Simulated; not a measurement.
Run report: CH3F2Sn, molecular dynamics (part 1 of 2)

System: CH3F2Sn, multiplicity 2.
Method: UKS PBE-d4/def2-SVP.

The geometry comes from this level: PBE0-D4/def2-TZVP.

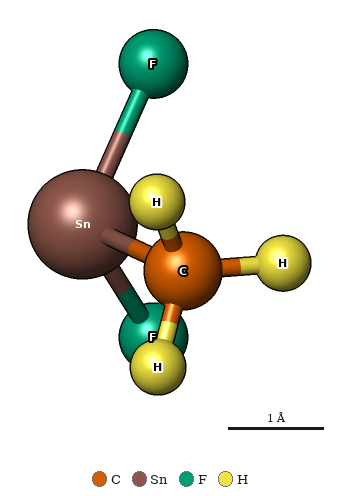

Fig. 1: The structure as given in the input (ball-and-stick view, seen at an oblique angle). Sticks mark near contacts.

Input
```yaml
crystal:
  periodic: [false, false, false]
  atoms:
    - {symbol: C, position_ang: [-0.387430, 0.877481, -0.209173]}
    - {symbol: Sn, position_ang: [-0.127807, -1.111328, 0.640888]}
    - {symbol: F, position_ang: [1.629971, -1.077928, 1.432783]}
    - {symbol: F, position_ang: [0.173106, -2.256876, -0.880674]}
    - {symbol: H, position_ang: [-1.305649, 0.890006, -0.791851]}
    - {symbol: H, position_ang: [-0.413338, 1.601454, 0.601993]}
    - {symbol: H, position_ang: [0.492346, 1.009190, -0.839666]}
basis:
  gaussian: {orbitals: def2-SVP}
magnetization: {spin_polarized: true, initial_magnetization: 1}
hamiltonian: {xc: {name: PBE}, dispersion: d4}
md: {timestep: 2 fs, n_steps: 50, ensemble: nvt_langevin, temperature: 300, initial_velocities: maxwell_boltzmann, friction: 0.01, seed: 528}
```

Machine: 4 threads of Arm Neoverse V2, 23 GiB of memory available, shared host.

Run as:
```bash
dft run in.yaml --threads 4 --pin off --events-out ev --progress --plain --max-ram 10444MiB
```

The program's output
```
Functional definition: PBE
  name "PBE"
  cite "Perdew, Burke & Ernzerhof, Phys. Rev. Lett. 77, 3865 (1996) doi:10.1103/PhysRevLett.77.3865"
  parent pbe
  parameter kappa = 0.804
  parameter beta = 0.06672455060314922
  exchange = pbe_x(kappa = kappa, mu = beta*pi^2/3)
  correlation = pbe_c(beta = beta)
919 factors; their error is unknown
mean field evaluation 1: about -12328.2328 eV, gradient 5.2e1 eV
mean field evaluation 2: about -12284.7669 eV, gradient 1.1e2 eV
mean field evaluation 4: about -12339.2752 eV, gradient 1.3e1 eV
mean field evaluation 8: about -12340.0312 eV, gradient 2.6e-1 eV
mean field evaluation 16: about -12340.0003 eV, gradient 5.7e-4 eV
mean field -12340.00025949 eV, -453.4866451837 hartree, gradient 2.3e-5 eV, S^2 0.752168; 0 other end points of the search recorded, 0 dependent functions left out
the calculation of the forces begins
reference -12340.00029613 eV, -453.4866465302 hartree; 25, 24 occupied and 58, 59 virtual orbitals, 919 factors
md step     0: t =     0.00 fs  T =   257.1 K  F+E_penalty+E_count = -12340.12140683 eV  E_kin = 0.232668 eV  (29 SCF iters)
these checks for a lower state are left out or cut short: starts, cluster_reference, orbital_swaps, neighbouring_geometries, increment
919 factors; their error is unknown
mean field -12339.96179949 eV, -453.4852318046 hartree, gradient 9.8e-6 eV, S^2 0.752158; 0 other end points of the search recorded, 0 dependent functions left out
the calculation of the forces begins
reference -12339.96183611 eV, -453.4852331504 hartree; 25, 24 occupied and 58, 59 virtual orbitals, 919 factors
md step     1: t =     2.00 fs  T =   233.9 K  F+E_penalty+E_count = -12340.08279977 eV  E_kin = 0.211651 eV  (30 SCF iters, 5 dispersion substeps)
[... from here on the SCF iterations and repeated set-up lines of each step are left out, up to the last step ...]
md step     2: t =     4.00 fs  T =   259.7 K  F+E_penalty+E_count = -12340.13234912 eV  E_kin = 0.234960 eV  (30 SCF iters, 5 dispersion substeps)
md step     3: t =     6.00 fs  T =   192.3 K  F+E_penalty+E_count = -12340.07831201 eV  E_kin = 0.173952 eV  (31 SCF iters, 5 dispersion substeps)
md step     4: t =     8.00 fs  T =   171.7 K  F+E_penalty+E_count = -12340.08089386 eV  E_kin = 0.155313 eV  (33 SCF iters, 5 dispersion substeps)
md step     5: t =    10.00 fs  T =   212.2 K  F+E_penalty+E_count = -12340.10752724 eV  E_kin = 0.192014 eV  (32 SCF iters, 5 dispersion substeps)
md step     6: t =    12.00 fs  T =   140.6 K  F+E_penalty+E_count = -12340.05922897 eV  E_kin = 0.127205 eV  (33 SCF iters, 5 dispersion substeps)
md step     7: t =    14.00 fs  T =   169.3 K  F+E_penalty+E_count = -12340.09844974 eV  E_kin = 0.153226 eV  (32 SCF iters, 5 dispersion substeps)
md step     8: t =    16.00 fs  T =   186.9 K  F+E_penalty+E_count = -12340.08364799 eV  E_kin = 0.169077 eV  (33 SCF iters, 5 dispersion substeps)
md step     9: t =    18.00 fs  T =   176.4 K  F+E_penalty+E_count = -12340.08493053 eV  E_kin = 0.159568 eV  (32 SCF iters, 5 dispersion substeps)
md step    10: t =    20.00 fs  T =   233.6 K  F+E_penalty+E_count = -12340.11974207 eV  E_kin = 0.211326 eV  (32 SCF iters, 5 dispersion substeps)
md step    11: t =    22.00 fs  T =   209.9 K  F+E_penalty+E_count = -12340.09805839 eV  E_kin = 0.189958 eV  (31 SCF iters, 5 dispersion substeps)
md step    12: t =    24.00 fs  T =   246.5 K  F+E_penalty+E_count = -12340.12268738 eV  E_kin = 0.223007 eV  (31 SCF iters, 5 dispersion substeps)
md step    13: t =    26.00 fs  T =   235.9 K  F+E_penalty+E_count = -12340.09440594 eV  E_kin = 0.213483 eV  (32 SCF iters, 5 dispersion substeps)
md step    14: t =    28.00 fs  T =   214.7 K  F+E_penalty+E_count = -12340.05657598 eV  E_kin = 0.194240 eV  (31 SCF iters, 5 dispersion substeps)
md step    15: t =    30.00 fs  T =   258.4 K  F+E_penalty+E_count = -12340.08193808 eV  E_kin = 0.233786 eV  (32 SCF iters, 5 dispersion substeps)
md step    16: t =    32.00 fs  T =   220.5 K  F+E_penalty+E_count = -12340.04730527 eV  E_kin = 0.199470 eV  (32 SCF iters, 5 dispersion substeps)
md step    17: t =    34.00 fs  T =   219.7 K  F+E_penalty+E_count = -12340.02148805 eV  E_kin = 0.198810 eV  (33 SCF iters, 5 dispersion substeps)
md step    18: t =    36.00 fs  T =   209.1 K  F+E_penalty+E_count = -12340.03205859 eV  E_kin = 0.189180 eV  (30 SCF iters, 5 dispersion substeps)
md step    19: t =    38.00 fs  T =   175.3 K  F+E_penalty+E_count = -12339.99745472 eV  E_kin = 0.158601 eV  (33 SCF iters, 5 dispersion substeps)
md step    20: t =    40.00 fs  T =   223.5 K  F+E_penalty+E_count = -12340.01886676 eV  E_kin = 0.202267 eV  (32 SCF iters, 5 dispersion substeps)
md step    21: t =    42.00 fs  T =   246.7 K  F+E_penalty+E_count = -12340.01021098 eV  E_kin = 0.223195 eV  (30 SCF iters, 5 dispersion substeps)
md step    22: t =    44.00 fs  T =   255.2 K  F+E_penalty+E_count = -12340.01393096 eV  E_kin = 0.230955 eV  (32 SCF iters, 5 dispersion substeps)
md step    23: t =    46.00 fs  T =   283.7 K  F+E_penalty+E_count = -12340.03588946 eV  E_kin = 0.256673 eV  (32 SCF iters, 5 dispersion substeps)
md step    24: t =    48.00 fs  T =   260.6 K  F+E_penalty+E_count = -12340.01258897 eV  E_kin = 0.235767 eV  (32 SCF iters, 5 dispersion substeps)
md step    25: t =    50.00 fs  T =   305.0 K  F+E_penalty+E_count = -12340.03494120 eV  E_kin = 0.275972 eV  (31 SCF iters, 5 dispersion substeps)
md step    26: t =    52.00 fs  T =   298.3 K  F+E_penalty+E_count = -12340.04132751 eV  E_kin = 0.269930 eV  (32 SCF iters, 5 dispersion substeps)
md step    27: t =    54.00 fs  T =   273.7 K  F+E_penalty+E_count = -12340.01050509 eV  E_kin = 0.247660 eV  (32 SCF iters, 5 dispersion substeps)
md step    28: t =    56.00 fs  T =   286.6 K  F+E_penalty+E_count = -12340.01750895 eV  E_kin = 0.259361 eV  (31 SCF iters, 5 dispersion substeps)
md step    29: t =    58.00 fs  T =   247.0 K  F+E_penalty+E_count = -12339.98054912 eV  E_kin = 0.223495 eV  (32 SCF iters, 5 dispersion substeps)
md step    30: t =    60.00 fs  T =   212.4 K  F+E_penalty+E_count = -12339.96327331 eV  E_kin = 0.192216 eV  (32 SCF iters, 5 dispersion substeps)
md step    31: t =    62.00 fs  T =   179.8 K  F+E_penalty+E_count = -12339.95748210 eV  E_kin = 0.162663 eV  (31 SCF iters, 5 dispersion substeps)
md step    32: t =    64.00 fs  T =   131.5 K  F+E_penalty+E_count = -12339.92335466 eV  E_kin = 0.118977 eV  (32 SCF iters, 5 dispersion substeps)
md step    33: t =    66.00 fs  T =   145.3 K  F+E_penalty+E_count = -12339.92763555 eV  E_kin = 0.131458 eV  (32 SCF iters, 5 dispersion substeps)
md step    34: t =    68.00 fs  T =   164.2 K  F+E_penalty+E_count = -12339.93508778 eV  E_kin = 0.148585 eV  (32 SCF iters, 5 dispersion substeps)
md step    35: t =    70.00 fs  T =   189.6 K  F+E_penalty+E_count = -12339.95492638 eV  E_kin = 0.171575 eV  (31 SCF iters, 5 dispersion substeps)
md step    36: t =    72.00 fs  T =   232.8 K  F+E_penalty+E_count = -12339.97788549 eV  E_kin = 0.210678 eV  (31 SCF iters, 5 dispersion substeps)
md step    37: t =    74.00 fs  T =   235.4 K  F+E_penalty+E_count = -12339.97659641 eV  E_kin = 0.213031 eV  (31 SCF iters, 5 dispersion substeps)
md step    38: t =    76.00 fs  T =   233.5 K  F+E_penalty+E_count = -12339.98294825 eV  E_kin = 0.211272 eV  (32 SCF iters, 5 dispersion substeps)
md step    39: t =    78.00 fs  T =   185.1 K  F+E_penalty+E_count = -12339.94476875 eV  E_kin = 0.167465 eV  (32 SCF iters, 5 dispersion substeps)
md step    40: t =    80.00 fs  T =   127.9 K  F+E_penalty+E_count = -12339.92847981 eV  E_kin = 0.115683 eV  (31 SCF iters, 5 dispersion substeps)
md step    41: t =    82.00 fs  T =   155.4 K  F+E_penalty+E_count = -12339.93124446 eV  E_kin = 0.140649 eV  (31 SCF iters, 5 dispersion substeps)
md step    42: t =    84.00 fs  T =   180.3 K  F+E_penalty+E_count = -12339.94647638 eV  E_kin = 0.163144 eV  (32 SCF iters, 5 dispersion substeps)
md step    43: t =    86.00 fs  T =   211.9 K  F+E_penalty+E_count = -12339.95591618 eV  E_kin = 0.191703 eV  (31 SCF iters, 5 dispersion substeps)
md step    44: t =    88.00 fs  T =   161.7 K  F+E_penalty+E_count = -12339.94536642 eV  E_kin = 0.146323 eV  (31 SCF iters, 5 dispersion substeps)
md step    45: t =    90.00 fs  T =   163.9 K  F+E_penalty+E_count = -12339.93985420 eV  E_kin = 0.148273 eV  (31 SCF iters, 5 dispersion substeps)
md step    46: t =    92.00 fs  T =   189.6 K  F+E_penalty+E_count = -12339.92312874 eV  E_kin = 0.171520 eV  (30 SCF iters, 5 dispersion substeps)
md step    47: t =    94.00 fs  T =   226.7 K  F+E_penalty+E_count = -12339.96843039 eV  E_kin = 0.205119 eV  (32 SCF iters, 5 dispersion substeps)
md step    48: t =    96.00 fs  T =   283.4 K  F+E_penalty+E_count = -12340.01560484 eV  E_kin = 0.256392 eV  (31 SCF iters, 5 dispersion substeps)
md step    49: t =    98.00 fs  T =   371.3 K  F+E_penalty+E_count = -12340.01822977 eV  E_kin = 0.335959 eV  (32 SCF iters, 5 dispersion substeps)
these checks for a lower state are left out or cut short: starts, cluster_reference, orbital_swaps, neighbouring_geometries, increment
919 factors; their error is unknown
mean field -12339.94586371 eV, -453.4846461756 hartree, gradient 1.4e-5 eV, S^2 0.752281; 0 other end points of the search recorded, 0 dependent functions left out
the calculation of the forces begins
reference -12339.94590174 eV, -453.4846475732 hartree; 25, 24 occupied and 58, 59 virtual orbitals, 919 factors
919 factors; their error is unknown
mean field evaluation 416: about -12336.8846 eV, gradient 2.5e1 eV
mean field -12339.94586371 eV, -453.4846461756 hartree, gradient 1.4e-5 eV, S^2 0.752281; 1 other end points of the search recorded, 0 dependent functions left out
the calculation of the forces begins
reference -12339.94590174 eV, -453.4846475732 hartree; 25, 24 occupied and 58, 59 virtual orbitals, 919 factors
md step    50: t =   100.00 fs  T =   431.7 K  F+E_penalty+E_count = -12340.06352456 eV  E_kin = 0.390576 eV  (29 SCF iters, 5 dispersion substeps)
```

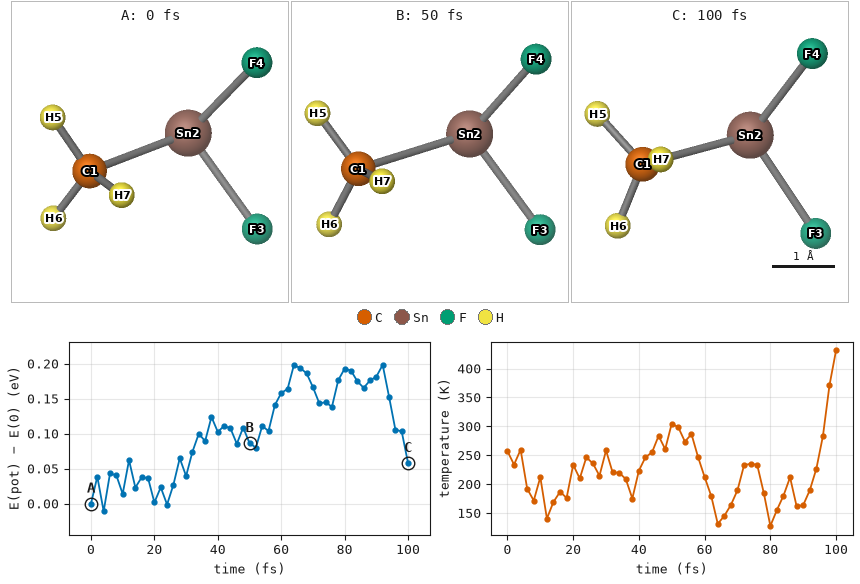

Fig. 2: Frames of the molecular dynamics (ball-and-stick, seen at a tilt) above the curves, on which the letters mark them. The trajectory kept here has 51 frames over 100 fs. The temperature starts at 257 K, ranges from 128 to 432 K and averages 224 K over the second half. The potential energy ends 0.058 eV above its first value. After an unweighted best fit of the last frame on the first, the root-mean-square displacement is 0.31 Å.

```
Total energy: -12340.06356259 eV, -453.4889715299 hartree
Atom 0 at    -0.231477     0.930264    -0.332510 Å, force    -0.417334     0.270144    -0.396001 eV/Å
Atom 1 at    -0.052182    -1.076762     0.576427 Å, force    -0.589433     0.067182     0.539746 eV/Å
Atom 2 at     1.371524    -1.194346     1.955060 Å, force     0.128111     0.006362    -0.321321 eV/Å
Atom 3 at     0.225899    -2.283038    -0.946947 Å, force     0.338049    -0.174238    -0.176662 eV/Å
Atom 4 at    -1.311524     0.994792    -0.645676 Å, force     0.560032     0.032806     0.250986 eV/Å
Atom 5 at     0.028881     1.717283     0.405589 Å, force    -0.038962    -0.140115    -0.084231 eV/Å
Atom 6 at     0.407573     0.975502    -1.241223 Å, force     0.019538    -0.062141     0.187483 eV/Å
Dipole moment:    -0.409694     0.544747    -0.080781 e Å
```

Trajectory as extended XYZ (Å, eV, eV/Å), 28 of the 51 frames kept, from step=0 to step=50
```
7
Properties=species:S:1:pos:R:3:forces:R:3 step=0 time_fs=0.0 energy=-12340.12141 temperature=257.1
C    -0.3874    0.8775   -0.2092    0.0104  -0.0426   0.0149
Sn   -0.1278   -1.1113    0.6409   -1.0508   0.1479   0.5864
F     1.6300   -1.0779    1.4328    0.9446   0.0161   0.4283
F     0.1731   -2.2569   -0.8807    0.1605  -0.6186  -0.8172
H    -1.3056    0.8900   -0.7919   -0.4994   0.0126  -0.3142
H    -0.4133    1.6015    0.6020   -0.0184   0.3965   0.4373
H     0.4923    1.0092   -0.8397    0.4531   0.0881  -0.3355
7
Properties=species:S:1:pos:R:3:forces:R:3 step=2 time_fs=4.0 energy=-12340.13235 temperature=259.7
C    -0.3869    0.8711   -0.2394   -0.1857   0.5679   0.0860
Sn   -0.1295   -1.1063    0.6424   -1.1329  -0.2683  -0.1996
F     1.6145   -1.0746    1.4496    1.0632   0.0541   0.5015
F     0.1996   -2.2821   -0.8865    0.0505  -0.2423  -0.2610
H    -1.3261    0.9810   -0.8116    0.0564  -0.2326  -0.1007
H    -0.4174    1.5646    0.6172    0.0955   0.1403   0.0956
H     0.5151    1.0426   -0.8512    0.0531  -0.0190  -0.1217
7
Properties=species:S:1:pos:R:3:forces:R:3 step=4 time_fs=8.0 energy=-12340.08089 temperature=171.7
C    -0.3858    0.8701   -0.2657   -0.6049   1.2237  -0.1845
Sn   -0.1340   -1.1009    0.6441   -0.8695  -0.6658  -0.7627
F     1.6090   -1.0751    1.4696    0.8861   0.0770   0.4390
F     0.2209   -2.3060   -0.8954   -0.0687   0.1170   0.2376
H    -1.3564    1.0343   -0.8530    1.0549  -0.4493   0.5323
H    -0.4100    1.5326    0.6430    0.0884  -0.1356  -0.5045
H     0.5370    1.0716   -0.8763   -0.4863  -0.1670   0.2428
7
Properties=species:S:1:pos:R:3:forces:R:3 step=6 time_fs=12.0 energy=-12340.05923 temperature=140.6
C    -0.3894    0.8832   -0.2940    0.7462  -0.3066   0.7243
Sn   -0.1380   -1.0964    0.6449   -0.5028  -0.8976  -1.0493
F     1.6078   -1.0772    1.4981    0.5598   0.0927   0.2804
F     0.2322   -2.3281   -0.9027   -0.1479   0.3956   0.5843
H    -1.2946    1.0336   -0.8338   -1.2266  -0.1105  -0.8147
H    -0.3999    1.4779    0.6073    0.0691   0.8001   0.6521
H     0.5086    1.0647   -0.8800    0.5022   0.0264  -0.3771
7
Properties=species:S:1:pos:R:3:forces:R:3 step=7 time_fs=14.0 energy=-12340.09845 temperature=169.3
C    -0.3896    0.8877   -0.3024    0.4199   0.0309   0.1533
Sn   -0.1389   -1.0942    0.6442   -0.2579  -0.9688  -1.0602
F     1.6106   -1.0773    1.5146    0.3369   0.0920   0.1683
F     0.2360   -2.3367   -0.9055   -0.1735   0.4919   0.6953
H    -1.3214    1.0297   -0.8562   -0.2864  -0.2036  -0.2429
H    -0.3929    1.4845    0.6096    0.0298   0.6267   0.3206
H     0.5246    1.0677   -0.9001   -0.0687  -0.0692  -0.0345
7
Properties=species:S:1:pos:R:3:forces:R:3 step=9 time_fs=18.0 energy=-12340.08493 temperature=176.4
C    -0.3932    0.8974   -0.3178    0.0183   0.7088   0.0932
Sn   -0.1419   -1.0895    0.6416    0.2337  -1.0082  -0.9404
F     1.6172   -1.0777    1.5495   -0.1326   0.0875  -0.0832
F     0.2380   -2.3533   -0.9089   -0.2110   0.6582   0.8562
H    -1.3627    1.0069   -0.8967    0.8428  -0.2071   0.4585
H    -0.3674    1.5484    0.5990   -0.1342  -0.0797  -0.5862
H     0.5416    1.0605   -0.9265   -0.6170  -0.1595   0.2019
```

The run behind this (7 atoms in its input) took 41 s of wall time on 4 threads of Arm Neoverse V2. The machine was shared, and the program was a development build.
